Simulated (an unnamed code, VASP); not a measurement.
**RbCl: VASP beside the unnamed code**

Wanted: the spread between two codes on one cell, functional and k mesh.

Program: the unnamed code. Level of theory: plane waves, with VASP 6.6.1 beside it; single point at PBEsol. Results are calculated unless marked as measured.

The database entry behind the starting cell differs from later determinations by our own check (about 0.5 % short), so it need not match the best structure at ambient conditions.

**1. Set-up**

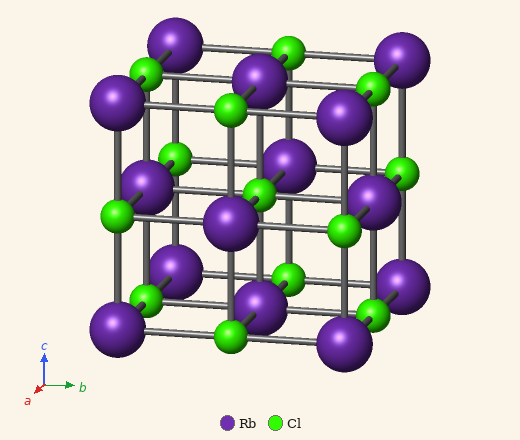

The cell as given, slightly off an axis (rubidium purple, chlorine green). This picture shows the conventional cell, with its axes. Some periodic images of atoms are drawn too.

Structure file:

```cif
data_structure
_symmetry_space_group_name_H-M 'P 1'
_symmetry_Int_Tables_number 1
_cell_length_a 4.6301
_cell_length_b 4.6301
_cell_length_c 4.6301
_cell_angle_alpha 60.000
_cell_angle_beta 60.000
_cell_angle_gamma 60.000
_cell_volume 70.19
loop_
_atom_site_label
_atom_site_type_symbol
_atom_site_fract_x
_atom_site_fract_y
_atom_site_fract_z
_atom_site_occupancy
Rb1 Rb 0.00000 0.00000 0.00000 1
Cl2 Cl 0.50000 0.50000 0.50000 1
```

**2. VASP: single point, PBEsol**

A single point gives forces, pressure and levels at one fixed geometry, so differences don't come from the geometry; what else differs is listed under the comparison.

Lines of VASP's logs that name or quote its potential files are left out.

File INCAR:

```
SYSTEM = RbCl
PREC = Accurate
ENCUT = 400
EDIFF = 1E-05
NELM = 100
ISMEAR = 0
SIGMA = 0.05
LREAL = .FALSE.
ALGO = Normal
GGA = PS
NBANDS = 14
LORBIT = 11
LWAVE = .FALSE.
LCHARG = .FALSE.
KPAR = 4
```

File POSCAR:

```
RbCl
1.0
    0.0000000000      3.2740000000      3.2740000000
    3.2740000000      0.0000000000      3.2740000000
    3.2740000000      3.2740000000      0.0000000000
Rb Cl
1 1
Direct
    0.0000000000      0.0000000000      0.0000000000
    0.5000000000      0.5000000000      0.5000000000
```

File KPOINTS:

```
Automatic mesh
0
Gamma
6 6 6
0 0 0
```

Potentials, in the order of the species: Rb_sv and Cl (PBE family, release 64).

Started as:

```console
mpirun -np 4 vasp_std
```

Numbers of over 12 decimals in the logs are rounded to 6 here.

What it wrote:

```text
[banner, memory and clock lines left out]
running    4 mpi-ranks, on    1 nodes
 distrk:  each k-point on    1 cores,    4 groups
 distr:  one band on    1 cores,    1 groups

 POSCAR found type information on POSCAR RbCl
 POSCAR found :  2 types and       2 ions
|                                                                             |
|               ----> ADVICE to this user running VASP <----                  |
|                                                                             |
|     You enforced a specific xc type in the INCAR file but a different       |
|     [... a line on the potential file left out ...]
|     I HOPE YOU KNOW WHAT YOU ARE DOING!                                     |
|                                                                             |

 LDA part: xc-table for (Slater+PW92), standard interpolation
 POSCAR, INCAR and KPOINTS ok, starting setup
 FFT: planning ... GRIDC
 FFT: planning ... GRID_SOFT
 FFT: planning ... GRID
 WAVECAR not read
 entering main loop
       N       E                     dE             d eps       ncg     rms          rms(c)
DAV:   1     0.781842134365E+02    0.78184E+02   -0.58826E+03   448   0.804E+02
DAV:   2    -0.231716834814E+01   -0.80501E+02   -0.73161E+02   642   0.164E+02
DAV:   3    -0.708896071919E+01   -0.47718E+01   -0.47532E+01   594   0.420E+01
DAV:   4    -0.719870209233E+01   -0.10974E+00   -0.10971E+00   638   0.642E+00
DAV:   5    -0.720069437503E+01   -0.19923E-02   -0.19923E-02   604   0.670E-01    0.301E+00
DAV:   6    -0.690071514770E+01    0.29998E+00   -0.44902E-01   544   0.347E+00    0.226E+00
DAV:   7    -0.688198433680E+01    0.18731E-01   -0.10451E-01   574   0.180E+00    0.131E+00
DAV:   8    -0.689376897241E+01   -0.11785E-01   -0.16018E-02   540   0.800E-01    0.156E-01
DAV:   9    -0.689502523171E+01   -0.12563E-02   -0.17468E-03   586   0.227E-01    0.870E-02
DAV:  10    -0.689549406451E+01   -0.46883E-03   -0.41697E-04   454   0.130E-01    0.145E-02
DAV:  11    -0.689551967774E+01   -0.25613E-04   -0.32608E-05   550   0.361E-02    0.111E-02
DAV:  12    -0.689552641530E+01   -0.67376E-05   -0.22272E-05   466   0.262E-02
   1 F= -.68955264E+01 E0= -.68955264E+01  d E =-.162196E-16
```

Parts of OUTCAR (step 2):

```text
ion  position               nearest neighbor table
   1  0.000  0.000  0.000-   2 3.27   2 3.27   2 3.27   2 3.27   2 3.27   2 3.27
   2  0.500  0.500  0.500-   1 3.27   1 3.27   1 3.27   1 3.27   1 3.27   1 3.27

  LATTYP: Found a face centered cubic cell.
 ALAT       =     6.5480000000

 Subroutine GETGRP returns: Found 48 space group operations
 (whereof 48 operations were pure point group operations)

The static configuration has the point symmetry O_h .

 Found     16 irreducible k-points:

   k-points           NKPTS =     16   k-points in BZ     NKDIM =     16   number of bands    NBANDS=     14

   dimension x,y,z NGX =    30 NGY =   30 NGZ =   30
   dimension x,y,z NGXF=    60 NGYF=   60 NGZF=   60

   ENCUT  =  400.0 eV  29.40 Ry    5.42 a.u.   7.55  7.55  7.55*2*pi/ulx,y,z

   NELECT =      16.0000    total number of electrons

 k-points in reciprocal lattice and weights: Automatic mesh
   0.00000000  0.00000000  0.00000000       0.005
   0.16666667  0.00000000  0.00000000       0.037
   0.33333333  0.00000000  0.00000000       0.037
   0.50000000  0.00000000  0.00000000       0.019
   0.16666667  0.16666667  0.00000000       0.028
   0.33333333  0.16666667  0.00000000       0.111
   0.50000000  0.16666667  0.00000000       0.111
  -0.33333333  0.16666667  0.00000000       0.111
  -0.16666667  0.16666667  0.00000000       0.056
[...]
-0.33333333  0.33333333  0.16666667       0.111
  -0.33333333  0.50000000  0.16666667       0.056

 average (electrostatic) potential at core
       1 -37.8551       2 -94.4484

 E-fermi :  -1.6153

 k-point     1 :       0.0000    0.0000    0.0000
  band No.  band energies     occupation
    ...
      4      -9.7954      2.00000
      5      -9.7954      2.00000
      6      -1.8929      2.00000
      7      -1.8929      2.00000
      8      -1.8929      2.00000
      9       2.9935      0.00000
     10       6.0189      0.00000
     11       6.0189      0.00000
     12       6.0189      0.00000
     13       7.0099      0.00000
    ...

 k-point     2 :       0.1667    0.0000    0.0000
  band No.  band energies     occupation
    ...
      4      -9.7986      2.00000
      5      -9.7875      2.00000
      6      -2.1667      2.00000
      7      -1.9890      2.00000
      8      -1.9890      2.00000
      9       3.6320      0.00000
     10       5.8363      0.00000
     11       6.3717      0.00000
     12       6.3717      0.00000
     13       7.4309      0.00000
    ...

 k-point     3 :       0.3333    0.0000    0.0000
  band No.  band energies     occupation
    ...
      4      -9.8050      2.00000
      5      -9.7723      2.00000
      6      -2.6147      2.00000
      7      -2.1698      2.00000
      8      -2.1698      2.00000
      9       4.9854      0.00000
     10       5.8335      0.00000
     11       7.3476      0.00000
     12       7.3476      0.00000
     13       8.4937      0.00000
    ...

  Total       -0.0084890     -0.0084890     -0.0084890      0.0000000     -0.0000000      0.0000000
  in kB       -0.1937771     -0.1937771     -0.1937771      0.0000000     -0.0000000      0.0000000
  external PRESSURE =      -0.1937771 kB  Pullay stress =       0.0000000 kB

  energy-cutoff  :      400.00
  volume of cell :       70.19
      direct lattice vectors                 reciprocal lattice vectors
     0.000000000  3.274000000  3.274000000    -0.152718387  0.152718387  0.152718387
     3.274000000  0.000000000  3.274000000     0.152718387 -0.152718387  0.152718387
     3.274000000  3.274000000  0.000000000     0.152718387  0.152718387 -0.152718387

 POSITION                                       TOTAL-FORCE (eV/Angst)
 -----------------------------------------------------------------------------------
      0.00000      0.00000      0.00000         0.000000      0.000000      0.000000
      3.27400      3.27400      3.27400        -0.000000     -0.000000     -0.000000
 -----------------------------------------------------------------------------------
    total drift:                                0.000000      0.000000      0.000000

  FREE ENERGIE OF THE ION-ELECTRON SYSTEM (eV)
  ---------------------------------------------------
  free  energy   TOTEN  =        -6.8955264153 eV

  energy  without entropy=       -6.8955264153  energy(sigma->0) =       -6.89552642

 total charge
# of ion       s       p       d       tot
------------------------------------------
    1        1.938   5.356   0.024   7.318
    2        1.579   3.534   0.000   5.113
--------------------------------------------------
tot          3.517   8.890   0.024  12.431

[... 3 further parts left out ...]
```

The run ends at a pressure of -0.02 GPa.

**3. The unnamed code: single point, PBEsol**

The unnamed code runs on its default PAW (the set named soft_2) files.

The same cell, functional, mesh and smearing now go to the unnamed code, which takes its cutoff from its data sets.

File input.yaml:

```yaml
crystal:
  lattice:
    - [0.0, 3.274, 3.274]
    - [3.274, 0.0, 3.274]
    - [3.274, 3.274, 0.0]
  atoms:
    - { symbol: Rb, position: [0.0, 0.0, 0.0] }
    - { symbol: Cl, position: [0.5, 0.5, 0.5] }
hamiltonian:
  xc: pbesol
  pseudopotentials: { kind: paw }
kpoints:
  mp_grid: { grid: [6, 6, 6] }
scf:
  occupations: { method: gaussian, width: 0.05 }
  n_extra_bands: 4
output:
  forces: true
  stress: true
  eigenvalues: true
  write_density: true
  write_potential: true
  elf: true
  volumetric_format: npy
```

Started as:

```console
dft run input.yaml --threads 2 --pin off --max-ram 4608MiB --backend cpu --events-out ev --progress --plain --runs-dir out
```

What it wrote:

```text
scf.n_extra_bands = 4 over 8 filled bands (N_el = 16.0): the run solves 12 bands
Engine: dft, x86_64-unknown-linux-gnu
Pseudopotentials: kind: paw
Pseudopotential: Rb, paw, valence charge 9, recommended cutoff 420 eV (normal), Rb.paw
Pseudopotential: Cl, paw, valence charge 7, recommended cutoff 420 eV (normal), Cl.paw
Functional definition: PBEsol
  exchange = pbesol_x
  correlation = pbesol_c
Crystal: 2 atoms, lattice volume = 70.189 Å³
Basis set: ecut = 420 eV, 1363 PW (Γ), exchange–correlation on 64×64×64 points (8 copies of the dense FFT grid, shifted against one another)
Bands: 12, of which v1, the nominal top of the filled ones, is band 8 counted from 1 (7 counted from 0)
Symmetry: 48 space group operations
Space group: Fm-3m (ITA 225), of the structure as read, at distance tolerance 4.1e-5 Å
k-points: 16 of 216
Non-local potential: Rb, projectors of the file, l = 0: 3, l = 1: 2, l = 2: 2
Non-local potential: Cl, projectors of the file, l = 0: 2, l = 1: 2, l = 2: 2
PAW form: soft (Blöchl's): semilocal exchange-correlation on the pseudo side does not see the compensation charge
PAW frozen core: Rb, regenerated for the run's functional, and the local potential with it (the file was generated under x = pbe(κ = 0.804, μ = 0.219515), c = pbe(β = 0.066725))
PAW frozen core: Cl, regenerated for the run's functional, and the local potential with it (the file was generated under x = pbe(κ = 0.804, μ = 0.219515), c = pbe(β = 0.066725))
PAW one-centre angular grid: Rb, 110 points (default); XC on 64 Gauss nodes
PAW one-centre angular grid: Cl, 110 points (default); XC on 64 Gauss nodes
Initial density: superposition of atomic densities (neutral atoms: chi_scale 0, normalization atom), corrected by the library's trained network
Initial wavefunctions: pseudopotential atomic-orbital guess
Functional: x = pbesol(κ = 0.804, μ = 0.123457), c = pbesol(β = 0.046)
SCF iter   1: F=—  HF=-4281.684658 eV  |F-HF|=—  |Δ(HF+E_count)|=         —  Δρ=2.86e-3  dr2=9.14e-3  ethr=1.77e-3  ⟨swp⟩=8.2  Hψ=1356  notcnv=0
preconditioner: auto → none  [insulator: Δε(μ)=4.816 eV  Ē_g=13.671 eV  σ=0.050 eV  W_gap=1.00  n_scr=14 (ndim 8)  ℏωp=16.6 eV  f_vac=0.096  D(μ)=0.00/eV (n_scr^D=0)  ε∞_Penn≈2.5]
SCF iter   2: F=—  HF=-4281.682252 eV  |F-HF|=—  |Δ(HF+E_count)|=   2.41e-3  Δρ=9.32e-4  dr2=3.83e-4  ethr=5.71e-5  ⟨swp⟩=2.0  Hψ=462  notcnv=0
SCF iter   3: F=—  HF=-4281.682185 eV  |F-HF|=—  |Δ(HF+E_count)|=   6.63e-5  Δρ=4.04e-4  dr2=6.49e-5  ethr=2.39e-6  ⟨swp⟩=2.1  Hψ=244  notcnv=0
SCF iter   4: F=—  HF=-4281.682202 eV  |F-HF|=—  |Δ(HF+E_count)|=   1.64e-5  Δρ=8.51e-5  dr2=3.24e-6  ethr=4.06e-7  ⟨swp⟩=1.2  Hψ=220  notcnv=0
iter 5 did not close the SCF: its close was put off for the readings that it lacked (scf_convergence_deferred on its scf_iter line)
SCF iter   5: F=-4281.682202 eV  HF=-4281.682202 eV  |F-HF|=2.38e-8  |Δ(HF+E_count)|=   3.82e-7  Δρ=9.14e-6  dr2=3.99e-8  ethr=2.03e-8  ⟨swp⟩=2.0  Hψ=284  notcnv=0
SCF iter   6: F=-4281.682202 eV  HF=-4281.682202 eV  |F-HF|=5.98e-10  |Δ(HF+E_count)|=   2.63e-8  Δρ=7.76e-7  dr2=2.13e-10  ethr=2.49e-10  ⟨swp⟩=6.6  Hψ=1185  notcnv=0
SCF 1 converged in 6 iterations: F = -4281.682202 eV  dr2 = 2.13e-10
  greatest PAW one-centre occupation: 0.973 electrons in one spin orbital (limit 2), on the Rb atom at site 0 (counted from 0), in its partial waves of l = 0
SCF converged after 6 iterations
Free energy (F): -4281.682202 eV
Harris-Foulkes:  -4281.682202 eV  (|F-HF|=5.98e-10)
Internal energy: -4281.682202 eV  (E = F + TS)
E sigma→0 (E₀):  -4281.682202 eV
Fermi energy:    3.471625 eV
--- Per-component energies (eV) ---
  E_band       = -105.034079
  E_kinetic    = 354.458087
  E_local      = -804.045450  (includes V_loc(G=0)·N_el)
  E_nonlocal   = 203.574432
  E_hartree    = 217.496242
  E_xc         = -235.945364
  E_vxc        = -258.559793  (∫ρ·V_xc dr)
  E_paw        = -3211.083527  (= ΣΔE_a)
  E_vpaw       = -35.454003  (= ΣTr[D̂ρ^β])
  E_aug_tail   = 0.000093  (compensation charges beyond the density's cutoff)
  E_ewald      = -806.338818
  E_core_change = 0.202103  (= ΣΔE_core)
  E_smearing   = -0.000000  (= −TS)
  E_closure    = 0.000000  (closes the sum)
  Σ components = -4281.682202   (vs F -4281.682202, Δ=0.00e0)
--- Forces (eV/Å), atoms counted from 1 ---
  atom   1  Rb    -0.00000000    -0.00000000     0.00000000
  atom   2  Cl     0.00000000    -0.00000000     0.00000000
  max |Σ_I F_I| component: 1.14e-29 eV/Å
--- Stress (GPa, compression-positive) ---
       -0.036368       0.000000       0.000000
        0.000000      -0.036368       0.000000
        0.000000       0.000000      -0.036368
  P = ⅓ Tr σ = -0.0364 GPa (-0.364 kbar)
--- Band table (eV; the first three rows and the last of 16) ---
  k-point 0: bands = [... 4 lower, -6.8683, 1.0259, 1.0259, 1.0259, 5.9168, 8.9294, 8.9294, 8.9294]
  k-point 1: bands = [... 4 lower, -6.8606, 0.7533, 0.9306, 0.9306, 6.5551, 8.7474, 9.2803, 9.2803]
  k-point 2: bands = [... 4 lower, -6.8455, 0.3072, 0.7512, 0.7512, 7.9070, 8.7477, 10.2543, 10.2543]
  k-point 15: bands = [... 4 lower, -6.8857, 0.6473, 0.7356, 0.8443, 7.8113, 9.4998, 9.7861, 10.8308]
```

The job ended after 0.73 s (2 threads of AMD EPYC 7B13 (Zen 3), shared host; peak memory 0.36 GiB).

The column dr2 measures how far the density is from self-consistency, as an energy; F and HF (Harris–Foulkes) agree once it is small.

The run ends at a pressure of -0.04 GPa.

**4. Comparison**

Known differences besides the PAW data sets themselves: the cutoff is 420 eV in the unnamed code and 400 eV in VASP; the unnamed code makes its cores anew for this functional, VASP keeps those of its PBE data sets; VASP leaves aspherical gradient terms in its spheres out (LASPH is not set), the unnamed code keeps them. Total energies have different zeros and are not compared.

The two programs side by side:

```csv
quantity,unnamed code,VASP,difference
pressure (GPa),-0.04,-0.02,-0.02
gap on the k mesh (eV),4.891,4.886,+0.005
```

**5. Outcome**

```json
{
  "difference in gap on the k mesh (single point, PBEsol)": "0.0046 eV"
}
```

The difference in gap on the k mesh is 0.0046 eV (single point, PBEsol), within the 0.08 eV picked in this series as the mark of a large difference. How closely two codes agree says nothing of how well the functional describes the real material.

[Lines on the potential files, build, host, timing and source positions are cut from VASP's logs without a mark.]

[Logs are printed without paths, hosts, clocks, repeated set-up lines and the standing remarks that a program may print on its own settings, such as how far it seeks lower states.]

[Hosts, paths, dates, database ids (printed as entryN), source tags and the programs' standing remarks are cut or masked in the printed files.]
